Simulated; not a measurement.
**InH3+ (doublet): the correlation ladder at distance In1–H3 = 3.016 Å, def2-SVP**

How much of the correlation energy of InH3+ (doublet) does each wave-function method recover here?

Computed with an electronic-structure code, Gaussian basis. Level: def2-SVP, core rule «outside noble gas», up to 9 orbitals frozen.

To be run: UHF; CCSD(T) on natural orbitals of UHF; CCSD(T) on UHF; BCCD(T) on natural orbitals of UHF; CISD; CCSDT(Q) on natural orbitals of UHF; CCSDT(Q) on UHF; CASSCF and MRCISD+Q, 3 electrons in 3 orbitals; CASSCF and NEVPT2, 3 electrons in 3 orbitals; CASSCF and MRCISD+Q, 5 electrons in 7 orbitals; CASSCF and NEVPT4(SD), 5 electrons in 7 orbitals; CASSCF and NEVPT2, 5 electrons in 7 orbitals; Full CI.

39 further runs of the same task are left out: 21 for a known fault of the program, 15 that didn't finish, 3 set aside as unsound or not needed.

**1. What is computed**

The geometry derives from a PBE0/def2-TZVP stationary point (not a proven minimum). One bond is set to the value named and the two fragments are kept rigid. No spin-orbit coupling is included. Elements past krypton take def2 core potentials.

4 atoms, charge 1, spin multiplicity 2.

Atoms are counted from 1 here; the program's logs count them from 0.

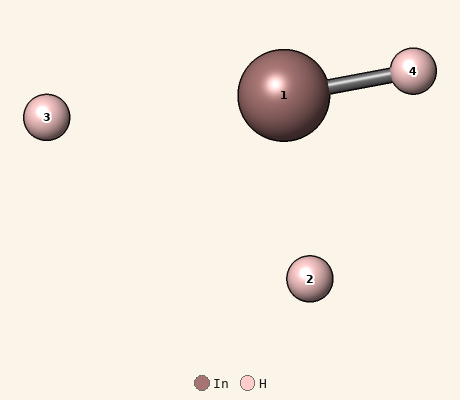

The geometry (indium brown, hydrogen pink); atoms are numbered from 1 in the order of the file.

In the tables R marks a restricted open-shell determinant and U an unrestricted one; 'valence' is the active space of 5 electrons in 7 orbitals; 'pair' is the active space of 3 electrons in 3 orbitals; energies count from the table's Hartree-Fock row.

**2. UHF**

The input, in.yaml:

```yaml
crystal:
  periodic: [false, false, false]
  atoms:
    - {symbol: In, position_ang: [0.000000, -0.017923, 0.012046]}
    - {symbol: H, position_ang: [0.000000, 2.333916, -0.056942]}
    - {symbol: H, position_ang: [0.000000, -0.244777, -2.995410]}
    - {symbol: H, position_ang: [0.000000, -0.047469, 1.680168]}
basis:
  gaussian: {orbitals: def2-SVP}
total_charge: 1
magnetization: {spin_polarized: true, initial_magnetization: 1}
hamiltonian: {xc: hf}
output: {orbitals: {seedname: orbitals}}
```

Run with:

```bash
$ dft run in.yaml --threads 1 --pin off --events-out ev --progress --plain --max-ram 2393MiB
```

Log:

```text
Functional definition: HF
  name "HF"
  cite "Fock, Z. Phys. 61, 126 (1930) doi:10.1007/BF01340294"
  parent pbe
  exchange = exact_x
  correlation = 0
492 factors; integrals over basis functions are off by at most 6.8e-4 eV
mean field evaluation 1: about -5181.0964 eV, gradient 8.2e0 eV
mean field evaluation 2: about -5181.1128 eV, gradient 8.2e0 eV
mean field evaluation 4: about -5183.1269 eV, gradient 3.3e0 eV
mean field evaluation 8: about -5184.2127 eV, gradient 5.8e-1 eV
mean field evaluation 16: about -5184.2292 eV, gradient 1.8e-5 eV
mean field evaluation 32: about -5184.0588 eV, gradient 3.3e-1 eV
mean field evaluation 64: about -5176.6536 eV, gradient 6.2e0 eV
mean field -5184.22922611 eV, -190.5169100629 hartree, gradient 1.8e-5 eV, S^2 1.588350; 4 other end points of the search recorded, 0 dependent functions left out
reference -5184.22922611 eV, -190.5169100629 hartree; 12, 11 occupied and 29, 30 virtual orbitals, 492 factors
Total energy: -5184.22922611 eV, -190.5169100629 hartree
```

Wall time 0.57 s (1 thread of Intel Xeon 6975P-C, shared host).

From the report: ⟨S²⟩ of the determinant 1.588 (pure doublet: 0.75). The determinant is far from a pure spin state, so its energy mixes those of several spin states (harmless only where they are near-degenerate, as at dissociation).

**3. CCSD(T) on natural orbitals of UHF**

Edit in.yaml of step 2 so:

```diff
@@ -10,4 +10,3 @@
 total_charge: 1
-magnetization: {spin_polarized: true, initial_magnetization: 1}
-hamiltonian: {xc: hf}
-output: {orbitals: {seedname: orbitals}}
+magnetization: {spin_polarized: false, initial_magnetization: 1}
+correlation: {method: ccsd_t, electrons: outside_noble_gas}
```

The command is unchanged.

Log (excerpt; [...] marks lines left out):

```text
Functional definition: HF
  name "HF"
  cite "Fock, Z. Phys. 61, 126 (1930) doi:10.1007/BF01340294"
  parent pbe
[...]
492 factors; integrals over basis functions are off by at most 6.8e-4 eV
[...]
mean field -5182.82697960 eV, -190.4653784541 hartree, gradient 2.6e-6 eV, S^2 0.750000; 6 other end points of the search recorded, 0 dependent functions left out
[...]
determinant -5182.82697960 eV, -190.4653784541 hartree, with singles and doubles -5185.44578789 eV, -190.5616178836 hartree
determinant -5182.45910981 eV, -190.4518594884 hartree, with singles and doubles -5185.47131473 eV, -190.5625559774 hartree
determinant -5181.86952828 eV, -190.4301927670 hartree, with singles and doubles -5185.50079777 eV, -190.5636394594 hartree
determinant -5180.22581561 eV, -190.3697874405 hartree, with singles and doubles -5183.86063492 eV, -190.5033645862 hartree
[...]
determinant -5181.43185163 eV, -190.4141084469 hartree, with singles and doubles -5185.51346284 eV, -190.5641048922 hartree
determinant -5181.43185163 eV, -190.4141084469 hartree, with singles and doubles -5185.51401921 eV, -190.5641253383 hartree
the reference fills the natural orbitals of an unrestricted determinant, so it is not stationary
unrestricted determinant -5184.22922611 eV, -190.5169100629 hartree, S^2 1.5883
9 core orbitals not correlated: weight in the atoms' cores, before any rotation towards them, 0.996 or more for the frozen orbitals, at most 0.002 for the correlated occupied ones
reference -5181.43185163 eV, -190.4141084469 hartree; 3, 2 occupied and 29, 30 virtual orbitals, 492 factors
second order -2.22115996 eV of doubles, -0.86379890 eV of singles
cycle   1  -4.08216785 eV  change   -2.8e-7 eV  update   3.8e-6
perturbative correction -0.08429608 eV, -0.0030978237 hartree
WARN: these amplitudes may be one of several solutions (largest doubles amplitude 0.28, level shift 0.85 eV)
Total energy: -5185.59831556 eV, -190.5672231722 hartree
```

It took 3.1 s on 1 thread of Intel Xeon 6975P-C, shared host.

From the report: correlation -4.1665 eV; T1 0.116; largest double amplitude 0.28. The report flags that the cluster equations may have other roots.

**4. CCSD(T) on UHF**

Edit in.yaml of step 3 so:

```diff
@@ -10,3 +10,3 @@
 total_charge: 1
-magnetization: {spin_polarized: false, initial_magnetization: 1}
+magnetization: {spin_polarized: true, initial_magnetization: 1}
 correlation: {method: ccsd_t, electrons: outside_noble_gas}
```

Launched as before.

Log (excerpt; [...] marks lines left out):

```text
Functional definition: HF
  name "HF"
  cite "Fock, Z. Phys. 61, 126 (1930) doi:10.1007/BF01340294"
  parent pbe
[...]
492 factors; integrals over basis functions are off by at most 6.8e-4 eV
[...]
mean field -5184.22922611 eV, -190.5169100629 hartree, gradient 3.1e-6 eV, S^2 1.588349; 13 other end points of the search recorded, 0 dependent functions left out
determinant -5184.22922611 eV, -190.5169100629 hartree, with singles and doubles -5185.46264854 eV, -190.5622375009 hartree
determinant -5184.06121130 eV, -190.5107356322 hartree, with singles and doubles -5185.21127295 eV, -190.5529996183 hartree
determinant -5183.92415170 eV, -190.5056987850 hartree, with singles and doubles -5185.12672939 eV, -190.5498927000 hartree
determinant -5181.83818008 eV, -190.4290407420 hartree, with singles and doubles -5183.84200112 eV, -190.5026798068 hartree
[...]
determinant -5182.82282643 eV, -190.4652258277 hartree, with singles and doubles -5185.48413940 eV, -190.5630272757 hartree
determinant -5182.47640731 eV, -190.4524951601 hartree, with singles and doubles -5185.46981234 eV, -190.5625007657 hartree
determinant -5182.47640731 eV, -190.4524951601 hartree, with singles and doubles -5185.47450048 eV, -190.5626730519 hartree
9 core orbitals not correlated: weight in the atoms' cores, before any rotation towards them, 0.995 or more for the frozen orbitals, at most 0.005 for the correlated occupied ones
reference -5184.22922611 eV, -190.5169100629 hartree; 3, 2 occupied and 29, 30 virtual orbitals, 492 factors
second order -0.79260071 eV of doubles, -0.00000000 eV of singles
cycle   1  -1.28864534 eV  change   -1.3e-6 eV  update   3.9e-6
[...]
cycle   5  -1.28865364 eV  change   -7.4e-7 eV  update   6.8e-7
perturbative correction -0.03957809 eV, -0.0014544678 hartree
Total energy: -5185.55745784 eV, -190.5657216786 hartree
```

Wall time 2.8 s (1 thread of Intel Xeon 6975P-C, shared host).

From the report: ⟨S²⟩ of the determinant 1.588 (pure doublet: 0.75); correlation -1.3282 eV; T1 0.063; largest double amplitude 0.15. The determinant is far from a pure spin state, so its energy mixes those of several spin states (harmless only where they are near-degenerate, as at dissociation).

**5. BCCD(T) on natural orbitals of UHF**

Edit in.yaml of step 4 so:

```diff
@@ -10,3 +10,3 @@
 total_charge: 1
-magnetization: {spin_polarized: true, initial_magnetization: 1}
-correlation: {method: ccsd_t, electrons: outside_noble_gas}
+magnetization: {spin_polarized: false, initial_magnetization: 1}
+correlation: {method: bccd_t, electrons: outside_noble_gas}
```

Launched as before.

Log (excerpt; [...] marks lines left out):

```text
Functional definition: HF
  name "HF"
  cite "Fock, Z. Phys. 61, 126 (1930) doi:10.1007/BF01340294"
  parent pbe
[...]
492 factors; integrals over basis functions are off by at most 6.8e-4 eV
[...]
mean field -5182.82697960 eV, -190.4653784541 hartree, gradient 2.6e-6 eV, S^2 0.750000; 6 other end points of the search recorded, 0 dependent functions left out
[...]
determinant -5182.82697960 eV, -190.4653784541 hartree, with singles and doubles -5185.44578789 eV, -190.5616178836 hartree
determinant -5182.45910981 eV, -190.4518594884 hartree, with singles and doubles -5185.47131473 eV, -190.5625559774 hartree
determinant -5181.86952828 eV, -190.4301927670 hartree, with singles and doubles -5185.50079777 eV, -190.5636394594 hartree
determinant -5180.22581561 eV, -190.3697874405 hartree, with singles and doubles -5183.86063492 eV, -190.5033645862 hartree
[...]
determinant -5181.43185163 eV, -190.4141084469 hartree, with singles and doubles -5185.51346284 eV, -190.5641048922 hartree
determinant -5181.43185163 eV, -190.4141084469 hartree, with singles and doubles -5185.51401921 eV, -190.5641253383 hartree
the reference fills the natural orbitals of an unrestricted determinant, so it is not stationary
unrestricted determinant -5184.22922611 eV, -190.5169100629 hartree, S^2 1.5883
9 core orbitals not correlated: weight in the atoms' cores, before any rotation towards them, 0.996 or more for the frozen orbitals, at most 0.002 for the correlated occupied ones
reference -5181.43185163 eV, -190.4141084469 hartree; 3, 2 occupied and 29, 30 virtual orbitals, 492 factors
second order -2.22115996 eV of doubles, -0.86379890 eV of singles
cycle   1  -4.15040613 eV  change   -6.8e-2 eV  update   4.3e-2
[...]
cycle  24  -4.08839391 eV  change   -4.0e-6 eV  update   2.7e-6
perturbative correction -0.05028162 eV, -0.0018478155 hartree
WARN: these amplitudes may be one of several solutions (largest doubles amplitude 0.21, level shift 0.85 eV)
Total energy: -5185.57052716 eV, -190.5662019673 hartree
```

Run time: 2.9 s. Hardware: 1 thread of Intel Xeon 6975P-C, shared host.

From the report: correlation -4.1387 eV; largest double amplitude 0.21. The report flags that the cluster equations may have other roots.

**6. CISD**

Edit in.yaml of step 5 so:

```diff
@@ -11,2 +11,2 @@
 magnetization: {spin_polarized: false, initial_magnetization: 1}
-correlation: {method: bccd_t, electrons: outside_noble_gas}
+correlation: {active_space: {ras: {orbitals: [2, 1, 29], electrons: 5, max_holes: 2, max_particles: 2}, fixed_orbitals: true}}
```

The command is unchanged.

Log:

```text
Functional definition: HF
  name "HF"
  cite "Fock, Z. Phys. 61, 126 (1930) doi:10.1007/BF01340294"
  parent pbe
  exchange = exact_x
  correlation = 0
492 factors; integrals over basis functions are off by at most 6.8e-4 eV
mean field evaluation 1: about -5180.8885 eV, gradient 9.6e0 eV
mean field evaluation 2: about -5180.9052 eV, gradient 9.6e0 eV
mean field evaluation 4: about -5181.9683 eV, gradient 2.9e0 eV
mean field evaluation 8: about -5181.8976 eV, gradient 2.6e0 eV
mean field evaluation 16: about -5182.8270 eV, gradient 1.0e-2 eV
mean field evaluation 32: about -5182.4587 eV, gradient 2.0e-1 eV
mean field -5182.82697960 eV, -190.4653784541 hartree, gradient 2.6e-6 eV, S^2 0.750000; 2 other end points of the search recorded, 0 dependent functions left out
reference -5182.82697960 eV, -190.4653784541 hartree; 12, 11 occupied and 29, 30 virtual orbitals, 492 factors
state -5185.32311488 eV, -190.5571097336 hartree
Total energy: -5185.32311488 eV, -190.5571097336 hartree
```

Run time: 0.54 s. Hardware: 1 thread of Intel Xeon 6975P-C, shared host.

From the report: 5,694 determinants.

**7. CCSDT(Q) on natural orbitals of UHF**

Edit in.yaml of step 6 so:

```diff
@@ -11,2 +11,2 @@
 magnetization: {spin_polarized: false, initial_magnetization: 1}
-correlation: {active_space: {ras: {orbitals: [2, 1, 29], electrons: 5, max_holes: 2, max_particles: 2}, fixed_orbitals: true}}
+correlation: {method: ccsdt_q, electrons: outside_noble_gas}
```

Launched as before.

Log:

```text
Functional definition: HF
  name "HF"
  cite "Fock, Z. Phys. 61, 126 (1930) doi:10.1007/BF01340294"
  parent pbe
  exchange = exact_x
  correlation = 0
861 factors; integrals over basis functions are off by at most 2.2e-7 eV
mean field evaluation 1: about -5180.8872 eV, gradient 9.6e0 eV
mean field evaluation 2: about -5180.9050 eV, gradient 9.6e0 eV
mean field evaluation 4: about -5181.9685 eV, gradient 2.9e0 eV
mean field evaluation 8: about -5181.8981 eV, gradient 2.6e0 eV
mean field evaluation 16: about -5182.8270 eV, gradient 1.0e-2 eV
mean field evaluation 32: about -5181.8696 eV, gradient 4.9e-2 eV
mean field evaluation 64: about -5181.8011 eV, gradient 6.2e0 eV
mean field evaluation 96: about -5179.2299 eV, gradient 1.3e1 eV
mean field evaluation 128: about -5180.2338 eV, gradient 2.4e0 eV
mean field evaluation 160: about -5182.4592 eV, gradient 1.6e-4 eV
mean field -5182.82702181 eV, -190.4653800051 hartree, gradient 2.6e-6 eV, S^2 0.750000; 6 other end points of the search recorded, 0 dependent functions left out
mean field evaluation 192: about -5184.2288 eV, gradient 1.1e-1 eV
mean field evaluation 224: about -5184.2113 eV, gradient 5.8e-1 eV
mean field evaluation 256: about -5184.0455 eV, gradient 9.6e-2 eV
determinant -5182.82702181 eV, -190.4653800051 hartree, with singles and doubles -5185.44584282 eV, -190.5616199021 hartree
determinant -5182.45915447 eV, -190.4518611299 hartree, with singles and doubles -5185.47137218 eV, -190.5625580888 hartree
determinant -5181.86957201 eV, -190.4301943739 hartree, with singles and doubles -5185.50084489 eV, -190.5636411909 hartree
determinant -5180.22585592 eV, -190.3697889219 hartree, with singles and doubles -5183.86067986 eV, -190.5033662380 hartree
determinant -5182.82702181 eV, -190.4653800051 hartree, with singles and doubles -5185.42374897 eV, -190.5608079683 hartree
determinant -5182.45915447 eV, -190.4518611299 hartree, with singles and doubles -5185.43363581 eV, -190.5611713027 hartree
determinant -5182.82702181 eV, -190.4653800051 hartree, with singles and doubles -5185.48860440 eV, -190.5631913612 hartree
determinant -5182.45915447 eV, -190.4518611299 hartree, with singles and doubles -5185.47892552 eV, -190.5628356689 hartree
determinant -5181.86957201 eV, -190.4301943739 hartree, with singles and doubles -5185.49361460 eV, -190.5633754827 hartree
mean field evaluation 288: about -5182.4592 eV, gradient 9.5e-6 eV
determinant -5181.43189428 eV, -190.4141100143 hartree, with singles and doubles -5185.51351082 eV, -190.5641066553 hartree
determinant -5181.43189428 eV, -190.4141100143 hartree, with singles and doubles -5185.51406773 eV, -190.5641271212 hartree
the reference fills the natural orbitals of an unrestricted determinant, so it is not stationary
unrestricted determinant -5184.22927293 eV, -190.5169117834 hartree, S^2 1.5883
9 core orbitals not correlated: weight in the atoms' cores, before any rotation towards them, 0.996 or more for the frozen orbitals, at most 0.002 for the correlated occupied ones
reference -5181.43189428 eV, -190.4141100143 hartree; 3, 2 occupied and 29, 30 virtual orbitals, 861 factors
second order -2.22117607 eV of doubles, -0.86379998 eV of singles
cycle   1  -4.08217336 eV  change    8.3e-8 eV  update   4.0e-2
cycle   2  -4.13220441 eV  change   -5.0e-2 eV  update   2.0e-2
cycle   3  -4.15126504 eV  change   -1.9e-2 eV  update   1.2e-2
cycle   4  -4.17945047 eV  change   -2.8e-2 eV  update   9.2e-3
cycle   5  -4.17704265 eV  change    2.4e-3 eV  update   7.0e-3
cycle   6  -4.18224478 eV  change   -5.2e-3 eV  update   5.3e-3
cycle   7  -4.19359471 eV  change   -1.1e-2 eV  update   4.1e-3
cycle   8  -4.19597020 eV  change   -2.4e-3 eV  update   2.8e-3
cycle   9  -4.19388877 eV  change    2.1e-3 eV  update   1.6e-3
cycle  10  -4.19846574 eV  change   -4.6e-3 eV  update   1.1e-3
cycle  11  -4.19783664 eV  change    6.3e-4 eV  update   6.3e-4
cycle  12  -4.19780628 eV  change    3.0e-5 eV  update   4.4e-4
cycle  13  -4.19793847 eV  change   -1.3e-4 eV  update   3.5e-4
cycle  14  -4.19789377 eV  change    4.5e-5 eV  update   2.9e-4
cycle  15  -4.19816811 eV  change   -2.7e-4 eV  update   2.4e-4
cycle  16  -4.19842190 eV  change   -2.5e-4 eV  update   1.8e-4
cycle  17  -4.19824720 eV  change    1.7e-4 eV  update   1.1e-4
cycle  18  -4.19826768 eV  change   -2.0e-5 eV  update   6.9e-5
cycle  19  -4.19821903 eV  change    4.9e-5 eV  update   4.0e-5
cycle  20  -4.19824350 eV  change   -2.4e-5 eV  update   2.3e-5
cycle  21  -4.19823934 eV  change    4.2e-6 eV  update   1.3e-5
cycle  22  -4.19822541 eV  change    1.4e-5 eV  update   6.6e-6
cycle  23  -4.19822071 eV  change    4.7e-6 eV  update   4.0e-6
cycle  24  -4.19821811 eV  change    2.6e-6 eV  update   2.2e-6
cycle  25  -4.19821926 eV  change   -1.1e-6 eV  update   1.1e-6
cycle  26  -4.19821910 eV  change    1.5e-7 eV  update   5.5e-7
cycle  27  -4.19821856 eV  change    5.4e-7 eV  update   2.6e-7
cycle  28  -4.19821816 eV  change    4.0e-7 eV  update   1.7e-7
perturbative correction 0.00217851 eV, 0.0000800587 hartree
WARN: these amplitudes may be one of several solutions (largest doubles amplitude 0.34, level shift 0.85 eV)
Total energy: -5185.62793394 eV, -190.5683116274 hartree
```

It took 8.5 s on 1 thread of Intel Xeon 6975P-C, shared host.

From the report: correlation -4.1960 eV; T1 0.092; largest double amplitude 0.34. The report flags that the cluster equations may have other roots.

**8. CCSDT(Q) on UHF**

Edit in.yaml of step 7 so:

```diff
@@ -10,3 +10,3 @@
 total_charge: 1
-magnetization: {spin_polarized: false, initial_magnetization: 1}
+magnetization: {spin_polarized: true, initial_magnetization: 1}
 correlation: {method: ccsdt_q, electrons: outside_noble_gas}
```

Same command.

Log (excerpt; [...] marks lines left out):

```text
Functional definition: HF
  name "HF"
  cite "Fock, Z. Phys. 61, 126 (1930) doi:10.1007/BF01340294"
  parent pbe
[...]
861 factors; integrals over basis functions are off by at most 2.2e-7 eV
[...]
mean field -5184.22927293 eV, -190.5169117834 hartree, gradient 3.8e-6 eV, S^2 1.588350; 13 other end points of the search recorded, 0 dependent functions left out
determinant -5184.22927293 eV, -190.5169117834 hartree, with singles and doubles -5185.46269984 eV, -190.5622393861 hartree
determinant -5184.06125994 eV, -190.5107374198 hartree, with singles and doubles -5185.21132450 eV, -190.5530015128 hartree
determinant -5183.92420087 eV, -190.5057005919 hartree, with singles and doubles -5185.12678206 eV, -190.5498946357 hartree
determinant -5181.83822920 eV, -190.4290425471 hartree, with singles and doubles -5183.84206699 eV, -190.5026822276 hartree
[...]
determinant -5182.82286866 eV, -190.4652273796 hartree, with singles and doubles -5185.48418902 eV, -190.5630290991 hartree
determinant -5182.47645193 eV, -190.4524967998 hartree, with singles and doubles -5185.46986203 eV, -190.5625025917 hartree
determinant -5182.47645193 eV, -190.4524967998 hartree, with singles and doubles -5185.47454861 eV, -190.5626748206 hartree
9 core orbitals not correlated: weight in the atoms' cores, before any rotation towards them, 0.995 or more for the frozen orbitals, at most 0.005 for the correlated occupied ones
reference -5184.22927293 eV, -190.5169117834 hartree; 3, 2 occupied and 29, 30 virtual orbitals, 861 factors
second order -0.79260716 eV of doubles, -0.00000000 eV of singles
cycle   1  -1.00446329 eV  change   -2.1e-1 eV  update   5.2e-2
[...]
cycle  39  -1.38659603 eV  change   -1.3e-7 eV  update   1.8e-7
perturbative correction -0.00420010 eV, -0.0001543509 hartree
Total energy: -5185.62006906 eV, -190.5680225985 hartree
```

Wall time 9 s (1 thread of Intel Xeon 6975P-C, shared host).

From the report: ⟨S²⟩ of the determinant 1.588 (pure doublet: 0.75); correlation -1.3908 eV; T1 0.087; largest double amplitude 0.23. The determinant is far from a pure spin state, so its energy mixes those of several spin states (harmless only where they are near-degenerate, as at dissociation).

(Part 1 of 2 ends here.)
